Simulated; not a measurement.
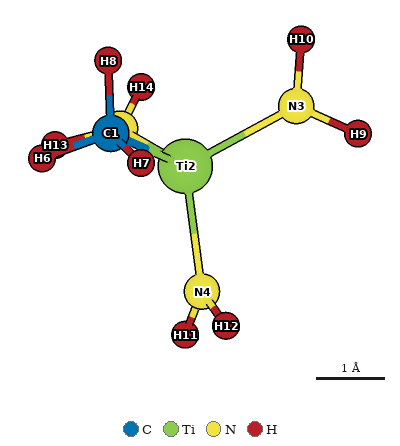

Figure 1. The structure as given in the input (ball-and-stick view, seen at a tilt; atoms are numbered from 1 in the order of the input). Sticks mark near contacts. Bond lengths as drawn: C–H 1.10 Å, C–Ti 2.09 Å, H–N 1.01 Å and N–Ti 1.89 Å.

**Molecular dynamics, with input and output: CH₉N₃Ti**

- system: CH₉N₃Ti, SMILES [CH3][Ti]([NH2])([NH2])[NH2]
- method: RKS revPBE-d3bjatm/def2-SVP

The geometry comes from this level: PBE0-D4/def2-TZVP. Figures and captions count atoms from 1; the log counts them from 0 in places.

Input
```yaml
crystal:
  periodic: [false, false, false]
  atoms:
    - {symbol: C, position_ang: [-1.453078, 1.128708, -0.082336]}
    - {symbol: Ti, position_ang: [0.192043, -0.152368, 0.013241]}
    - {symbol: N, position_ang: [1.338511, 0.472394, 1.373545]}
    - {symbol: N, position_ang: [-0.440437, -1.883994, 0.408928]}
    - {symbol: N, position_ang: [1.055333, -0.117928, -1.662657]}
    - {symbol: H, position_ang: [-2.070433, 0.897605, -0.957114]}
    - {symbol: H, position_ang: [-2.073348, 1.025848, 0.814583]}
    - {symbol: H, position_ang: [-1.124987, 2.171072, -0.157262]}
    - {symbol: H, position_ang: [1.672139, -0.042855, 2.174871]}
    - {symbol: H, position_ang: [1.653819, 1.432391, 1.425617]}
    - {symbol: H, position_ang: [-0.284647, -2.727093, -0.123824]}
    - {symbol: H, position_ang: [-1.063531, -2.075659, 1.182717]}
    - {symbol: H, position_ang: [0.563653, -0.263947, -2.534810]}
    - {symbol: H, position_ang: [2.022062, 0.106825, -1.846599]}
basis:
  gaussian: {orbitals: def2-SVP}
hamiltonian: {xc: {name: revPBE}, dispersion: d3bjatm}
md: {timestep: 0.5 fs, n_steps: 20, ensemble: nvt_langevin, temperature: 1000, initial_velocities: maxwell_boltzmann, friction: 0.01, seed: 471}
```

Machine: 4 threads of Arm Neoverse V1, 23 GiB of memory available, shared host.

Command:
```bash
dft run in.yaml --threads 4 --pin off --events-out ev --progress --plain --max-ram 11315MiB
```

The program's output
```
Functional definition: revPBE
  name "revPBE"
  cite "Zhang & Yang, Phys. Rev. Lett. 80, 890 (1998) doi:10.1103/PhysRevLett.80.890"
  cite "Perdew, Burke & Ernzerhof, Phys. Rev. Lett. 77, 3865 (1996) doi:10.1103/PhysRevLett.77.3865"
  parameter kappa = 1.245
  parameter beta = 0.06672455060314922
  exchange = pbe_x(kappa = kappa, mu = beta*pi^2/3)
  correlation = pbe_c(beta = beta)
1576 factors; their error is unknown
mean field evaluation 1: about -28729.2054 eV, gradient 1.2e2 eV
mean field evaluation 2: about -28311.2480 eV, gradient 4.1e2 eV
mean field evaluation 4: about -28692.1322 eV, gradient 2.0e2 eV
mean field evaluation 8: about -28760.0444 eV, gradient 2.3e-1 eV
mean field -28760.04447174 eV, -1056.9121400781 hartree, gradient 2.1e-5 eV, S^2 0.000000; 0 other end points of the search recorded, 0 dependent functions left out
the calculation of the forces begins
reference -28760.04454465 eV, -1056.9121427574 hartree; 29, 29 occupied and 103, 103 virtual orbitals, 1576 factors
md step     0: t =     0.00 fs  T =   928.6 K  F+E_penalty+E_count = -28760.74215399 eV  E_kin = 1.680380 eV  (45 SCF iters)
these checks for a lower state are left out or cut short: starts, cluster_reference, orbital_swaps, neighbouring_geometries, increment
1576 factors; their error is unknown
mean field evaluation 16: about -28760.0368 eV, gradient 9.0e-5 eV
mean field -28760.03677808 eV, -1056.9118573413 hartree, gradient 2.1e-5 eV, S^2 0.000000; 0 other end points of the search recorded, 0 dependent functions left out
[... from here on the field's lines of each further geometry are left out, up to the last ...]
md step     1: t =     0.50 fs  T =   936.6 K  F+E_penalty+E_count = -28760.73156535 eV  E_kin = 1.694981 eV  (33 SCF iters, 3 dispersion substeps)
md step     2: t =     1.00 fs  T =   870.6 K  F+E_penalty+E_count = -28760.60789419 eV  E_kin = 1.575462 eV  (33 SCF iters, 3 dispersion substeps)
md step     3: t =     1.50 fs  T =   794.7 K  F+E_penalty+E_count = -28760.41212792 eV  E_kin = 1.438179 eV  (33 SCF iters, 3 dispersion substeps)
md step     4: t =     2.00 fs  T =   686.9 K  F+E_penalty+E_count = -28760.20406970 eV  E_kin = 1.243105 eV  (33 SCF iters, 3 dispersion substeps)
md step     5: t =     2.50 fs  T =   607.0 K  F+E_penalty+E_count = -28760.04333864 eV  E_kin = 1.098468 eV  (34 SCF iters, 3 dispersion substeps)
md step     6: t =     3.00 fs  T =   551.4 K  F+E_penalty+E_count = -28759.95710668 eV  E_kin = 0.997758 eV  (36 SCF iters, 3 dispersion substeps)
md step     7: t =     3.50 fs  T =   545.1 K  F+E_penalty+E_count = -28759.94199885 eV  E_kin = 0.986453 eV  (36 SCF iters, 3 dispersion substeps)
md step     8: t =     4.00 fs  T =   623.5 K  F+E_penalty+E_count = -28759.99255528 eV  E_kin = 1.128300 eV  (36 SCF iters, 3 dispersion substeps)
md step     9: t =     4.50 fs  T =   667.2 K  F+E_penalty+E_count = -28760.08830452 eV  E_kin = 1.207460 eV  (35 SCF iters, 3 dispersion substeps)
md step    10: t =     5.00 fs  T =   732.5 K  F+E_penalty+E_count = -28760.19504442 eV  E_kin = 1.325518 eV  (35 SCF iters, 3 dispersion substeps)
md step    11: t =     5.50 fs  T =   733.8 K  F+E_penalty+E_count = -28760.27743476 eV  E_kin = 1.327888 eV  (34 SCF iters, 3 dispersion substeps)
md step    12: t =     6.00 fs  T =   747.6 K  F+E_penalty+E_count = -28760.29586341 eV  E_kin = 1.352838 eV  (34 SCF iters, 3 dispersion substeps)
md step    13: t =     6.50 fs  T =   674.5 K  F+E_penalty+E_count = -28760.21280526 eV  E_kin = 1.220660 eV  (34 SCF iters, 3 dispersion substeps)
md step    14: t =     7.00 fs  T =   543.1 K  F+E_penalty+E_count = -28760.03588486 eV  E_kin = 0.982826 eV  (34 SCF iters, 3 dispersion substeps)
md step    15: t =     7.50 fs  T =   434.2 K  F+E_penalty+E_count = -28759.85025014 eV  E_kin = 0.785659 eV  (35 SCF iters, 3 dispersion substeps)
md step    16: t =     8.00 fs  T =   382.8 K  F+E_penalty+E_count = -28759.76264063 eV  E_kin = 0.692651 eV  (34 SCF iters, 3 dispersion substeps)
md step    17: t =     8.50 fs  T =   439.2 K  F+E_penalty+E_count = -28759.81187413 eV  E_kin = 0.794763 eV  (34 SCF iters, 3 dispersion substeps)
md step    18: t =     9.00 fs  T =   524.2 K  F+E_penalty+E_count = -28759.95493912 eV  E_kin = 0.948592 eV  (34 SCF iters, 3 dispersion substeps)
md step    19: t =     9.50 fs  T =   623.6 K  F+E_penalty+E_count = -28760.11107546 eV  E_kin = 1.128418 eV  (34 SCF iters, 3 dispersion substeps)
the calculation of the forces begins
reference -28759.52799356 eV, -1056.8931598550 hartree; 29, 29 occupied and 103, 103 virtual orbitals, 1576 factors
1576 factors; their error is unknown
mean field -28759.52791860 eV, -1056.8931571005 hartree, gradient 2.1e-5 eV, S^2 0.000000; 1 other end points of the search recorded, 0 dependent functions left out
the calculation of the forces begins
reference -28759.52799356 eV, -1056.8931598550 hartree; 29, 29 occupied and 103, 103 virtual orbitals, 1576 factors
md step    20: t =    10.00 fs  T =   653.6 K  F+E_penalty+E_count = -28760.20203551 eV  E_kin = 1.182693 eV  (24 SCF iters, 3 dispersion substeps)
```

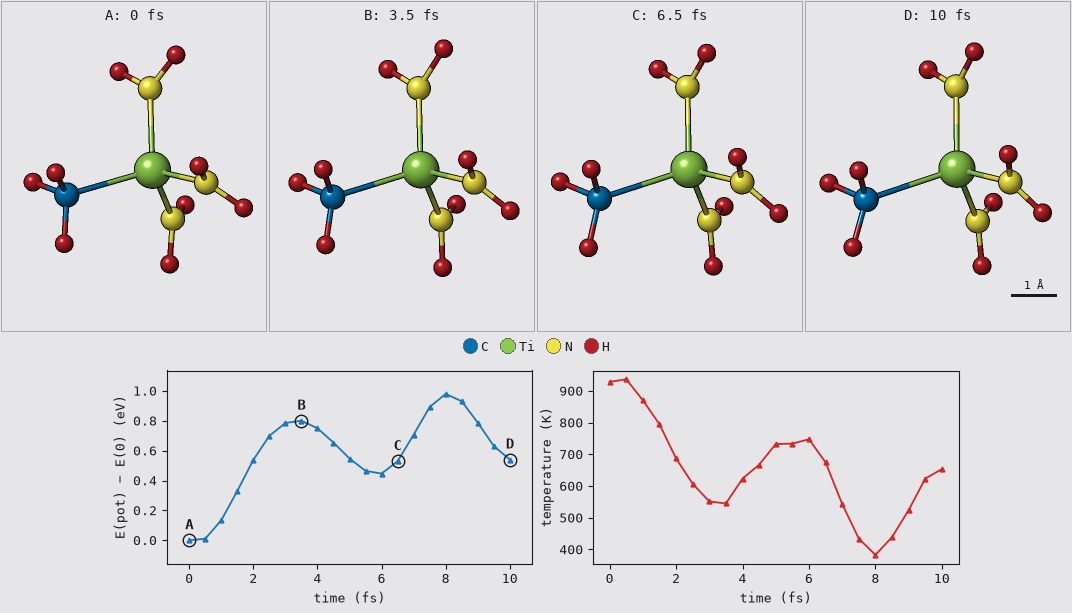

Figure 2. Frames of the molecular dynamics (ball-and-stick, seen at a tilt) above the curves, on which the letters mark them. The trajectory kept here has 21 frames over 10 fs. The temperature starts at 929 K, ranges from 383 to 937 K and averages 590 K over the second half. The potential energy ends 0.540 eV above its first value. After an unweighted best fit of the last frame on the first, the root-mean-square displacement is 0.20 Å, and H7 has moved furthest (0.37 Å).

```
Total energy: -28760.20211047 eV, -1056.9179331945 hartree
Atom 0 at    -1.637314     1.143210    -0.031058 Å, force    -0.634603    -1.537184    -0.535790 eV/Å
Atom 1 at     0.203697    -0.115023     0.022735 Å, force    -2.579287    -2.014736    -0.885614 eV/Å
Atom 2 at     1.277019     0.462994     1.371970 Å, force    -0.174329     0.252580    -0.490735 eV/Å
Atom 3 at    -0.432723    -1.949572     0.428822 Å, force     0.300407     2.231690     0.367702 eV/Å
Atom 4 at     1.118388    -0.096478    -1.663335 Å, force     0.463600     0.627502     0.742022 eV/Å
Atom 5 at    -2.235901     1.007519    -0.984119 Å, force     0.333948    -0.462343     0.356759 eV/Å
Atom 6 at    -2.424833     1.199722     0.777714 Å, force     0.772413    -0.060183    -0.155349 eV/Å
Atom 7 at    -1.215644     2.103609    -0.227394 Å, force     0.646928     1.809185     0.193435 eV/Å
Atom 8 at     1.459763    -0.013535     2.223301 Å, force     0.491004    -0.410850     1.330181 eV/Å
Atom 9 at     1.767605     1.328152     1.227842 Å, force     0.617858     0.848420     0.272514 eV/Å
Atom 10 at    -0.098990    -2.703901    -0.118670 Å, force     0.764252    -1.222761    -1.343309 eV/Å
Atom 11 at    -0.963258    -2.415962     1.161726 Å, force    -0.359469     0.393582     0.528576 eV/Å
Atom 12 at     0.678541    -0.346726    -2.547097 Å, force    -0.136934    -0.044449    -0.341799 eV/Å
Atom 13 at     2.005503     0.422258    -1.833624 Å, force    -0.505790    -0.410453    -0.038591 eV/Å
Dipole moment:     0.502572    -0.095319     0.009023 e Å
```

Trajectory as extended XYZ (Å, eV, eV/Å), 7 of the 21 frames kept, from step=0 to step=20
```
14
Properties=species:S:1:pos:R:3:forces:R:3 step=0 time_fs=0.0 energy=-28760.74215 temperature=928.6
C    -1.4531    1.1287   -0.0823    0.1962  -0.1527   0.0113
Ti    0.1920   -0.1524    0.0132    0.0432  -0.0339   0.0029
N     1.3385    0.4724    1.3735   -0.2925  -0.2715  -0.4263
N    -0.4404   -1.8840    0.4089    0.2850   0.4919  -0.1334
N     1.0553   -0.1179   -1.6627   -0.1897  -0.0667   0.5481
H    -2.0704    0.8976   -0.9571   -0.3168  -0.1259  -0.4533
H    -2.0733    1.0258    0.8146   -0.3158  -0.0560   0.4677
H    -1.1250    2.1711   -0.1573    0.1759   0.5376  -0.0409
H     1.6721   -0.0429    2.1749    0.2310  -0.3316   0.5756
H     1.6538    1.4324    1.4256    0.2049   0.6506   0.0226
H    -0.2846   -2.7271   -0.1238    0.0787  -0.5973  -0.3631
H    -1.0635   -2.0757    1.1827   -0.4199  -0.1146   0.5254
H     0.5637   -0.2639   -2.5348   -0.3445  -0.1003  -0.5807
H     2.0221    0.1068   -1.8466    0.6643   0.1704  -0.1559
14
Properties=species:S:1:pos:R:3:forces:R:3 step=3 time_fs=1.5 energy=-28760.41213 temperature=794.7
C    -1.4899    1.1246   -0.0757    2.1489   1.2910   0.7497
Ti    0.1982   -0.1475    0.0127   -0.4647  -0.2890   0.0364
N     1.3344    0.4690    1.3742    0.1743   1.4675  -0.6286
N    -0.4386   -1.8910    0.4123    0.3200  -2.5948  -1.2115
N     1.0596   -0.1179   -1.6593    2.4735   0.6993  -0.8280
H    -2.0769    0.9426   -0.9256   -1.2945  -0.5258  -1.9670
H    -2.1234    1.0486    0.7942   -0.5589  -0.0315   0.9849
H    -1.1115    2.1960   -0.1721   -0.2496  -0.6695   0.1969
H     1.6349   -0.0462    2.1831    0.3553  -0.2894   0.7883
H     1.6851    1.4647    1.3871   -0.3245  -1.0765   0.1127
H    -0.2588   -2.8240   -0.1677   -0.3748   2.3890   1.3042
H    -1.0535   -2.1805    1.1929    0.1405   0.2912  -0.1229
H     0.5839   -0.2709   -2.5592   -0.0407  -0.0100   0.0544
H     2.0945    0.1781   -1.8821   -2.3049  -0.6516   0.5306
14
Properties=species:S:1:pos:R:3:forces:R:3 step=7 time_fs=3.5 energy=-28759.94200 temperature=545.1
C    -1.5321    1.1254   -0.0633    1.9645   1.6713  -0.0854
Ti    0.2037   -0.1410    0.0135   -1.1071  -0.6558  -0.0971
N     1.3245    0.4661    1.3720    0.7771   2.0382  -0.1953
N    -0.4348   -1.9034    0.4149   -0.1751  -3.8947  -0.6253
N     1.0691   -0.1163   -1.6586    2.9057   1.0448  -1.7874
H    -2.1226    0.9746   -0.9483   -0.6662  -0.4129  -1.1673
H    -2.2146    1.0831    0.7839   -0.2560   0.0809   0.7272
H    -1.1065    2.2180   -0.2003   -0.6327  -1.4187   0.4659
H     1.5898   -0.0586    2.2043    0.2469   0.1799   0.3036
H     1.7237    1.4769    1.3352   -0.6798  -2.0128   0.3423
H    -0.2294   -2.8841   -0.1787   -0.4664   3.2633   1.5712
H    -1.0445   -2.3033    1.2079    0.9012   1.0839  -1.0586
H     0.6071   -0.2883   -2.5864    0.2482   0.1063   0.7861
H     2.1199    0.2507   -1.9083   -3.0602  -1.0739   0.8199
14
Properties=species:S:1:pos:R:3:forces:R:3 step=10 time_fs=5.0 energy=-28760.19504 temperature=732.5
C    -1.5587    1.1320   -0.0505    0.2933   0.9659  -1.2856
Ti    0.2059   -0.1357    0.0156   -1.5661  -1.0180  -0.4074
N     1.3135    0.4652    1.3687    1.1027   1.1146   0.9095
N    -0.4337   -1.9148    0.4147   -0.1906  -3.2407  -0.1840
N     1.0812   -0.1127   -1.6653    1.6906   0.7979  -1.0496
H    -2.1859    0.9816   -0.9983    0.5731  -0.1553   0.6672
H    -2.2914    1.1125    0.7929    0.3866   0.1207   0.0223
H    -1.1221    2.2019   -0.2144   -0.5961  -1.0809   0.5242
H     1.5662   -0.0755    2.2331   -0.0341   0.8655  -0.7392
H     1.7376    1.4511    1.3042   -0.5581  -1.6437   0.4539
H    -0.2200   -2.8573   -0.1460   -0.2053   2.5564   0.8590
H    -1.0237   -2.3729    1.1910    0.7869   1.4021  -0.8635
H     0.6252   -0.2980   -2.5845    0.0940   0.0575   0.5690
H     2.0649    0.2805   -1.8955   -1.7769  -0.7420   0.5241
14
Properties=species:S:1:pos:R:3:forces:R:3 step=13 time_fs=6.5 energy=-28760.21280 temperature=674.5
C    -1.5822    1.1386   -0.0420   -0.8645   0.0497  -1.6036
Ti    0.2059   -0.1294    0.0184   -1.9864  -1.4845  -0.6973
N     1.3023    0.4652    1.3656    0.7542  -0.6914   1.8226
N    -0.4346   -1.9304    0.4152   -0.2360   0.0004   0.8117
N     1.0967   -0.1063   -1.6699   -1.8349  -0.5992   0.4310
H    -2.2332    0.9860   -1.0353    1.1485  -0.0653   1.5779
H    -2.3502    1.1438    0.8043    0.8937   0.0891  -0.5160
H    -1.1429    2.1672   -0.2245   -0.3278  -0.2539   0.4597
H     1.5471   -0.0818    2.2578   -0.2082   1.2808  -1.4642
H     1.7369    1.3929    1.2707    0.1386  -0.0914   0.4342
H    -0.2146   -2.7814   -0.0901    0.6117  -0.2226  -1.0883
H    -0.9937   -2.4055    1.1646    0.1562   1.2392  -0.0097
H     0.6447   -0.3124   -2.5711   -0.1709  -0.0521   0.1499
H     1.9730    0.2940   -1.8691    1.9255   0.8011  -0.3078
14
Properties=species:S:1:pos:R:3:forces:R:3 step=17 time_fs=8.5 energy=-28759.81187 temperature=439.2
C    -1.6123    1.1447   -0.0354   -1.3649  -1.3270  -1.2102
Ti    0.2056   -0.1211    0.0215   -2.4154  -1.9091  -0.8976
N     1.2874    0.4654    1.3668   -0.1660  -1.6241   1.4223
N    -0.4338   -1.9458    0.4202   -0.6618   4.8057   2.2097
N     1.1125   -0.0990   -1.6682   -3.3867  -1.4690   1.1821
H    -2.2510    0.9972   -1.0240    1.0178  -0.2003   1.3800
H    -2.4023    1.1725    0.7960    1.0480   0.0272  -0.5398
H    -1.1831    2.1187   -0.2285    0.3300   1.2852   0.2623
H     1.4984   -0.0510    2.2502    0.0522   0.7507  -0.6644
H     1.7426    1.3348    1.2353    0.9845   1.5272   0.2441
H    -0.1764   -2.7001   -0.0631    1.9541  -4.1012  -3.5925
H    -0.9647   -2.4122    1.1456   -0.6329   0.5872   0.9939
H     0.6651   -0.3317   -2.5577   -0.2076  -0.0777  -0.0880
H     1.9387    0.3446   -1.8423    3.4489   1.7251  -0.7020
14
Properties=species:S:1:pos:R:3:forces:R:3 step=20 time_fs=10.0 energy=-28760.20204 temperature=653.6
C    -1.6373    1.1432   -0.0311   -0.6346  -1.5372  -0.5358
Ti    0.2037   -0.1150    0.0227   -2.5793  -2.0147  -0.8856
N     1.2770    0.4630    1.3720   -0.1743   0.2526  -0.4907
N    -0.4327   -1.9496    0.4288    0.3004   2.2317   0.3677
N     1.1184   -0.0965   -1.6633    0.4636   0.6275   0.7420
H    -2.2359    1.0075   -0.9841    0.3339  -0.4623   0.3568
H    -2.4248    1.1997    0.7777    0.7724  -0.0602  -0.1553
H    -1.2156    2.1036   -0.2274    0.6469   1.8092   0.1934
H     1.4598   -0.0135    2.2233    0.4910  -0.4108   1.3302
H     1.7676    1.3282    1.2278    0.6179   0.8484   0.2725
H    -0.0990   -2.7039   -0.1187    0.7643  -1.2228  -1.3433
H    -0.9633   -2.4160    1.1617   -0.3595   0.3936   0.5286
H     0.6785   -0.3467   -2.5471   -0.1369  -0.0444  -0.3418
H     2.0055    0.4223   -1.8336   -0.5058  -0.4105  -0.0386
```

Results in brief

```csv
quantity,value
outcome,finished
mean temperature over the second half,590 K
trajectory,"20 steps, 10 fs"
ensemble,nvt_langevin
temperature in the input,1000 K
time step,0.5 fs
potential energy (last step),−28760.2021 eV
mean-field energy (last step),−28759.5280 eV
dispersion energy (last step),−0.6741 eV
SCF solution under orbital rotations (last step),stable
largest force (length of the vector) (last step),3.391 eV/Å
dipole moment (last step),2.46 D
wall time,41 s (CPU time 2.5 min)
peak memory,0.21 GiB
```

Notes

So short a trajectory is not equilibrated. The logged temperature at the start can lie below the typed one, since it is counted over all degrees of freedom. The mean temperature stays far from the 1000 K of the thermostat over the second half: the run isn't equilibrated.
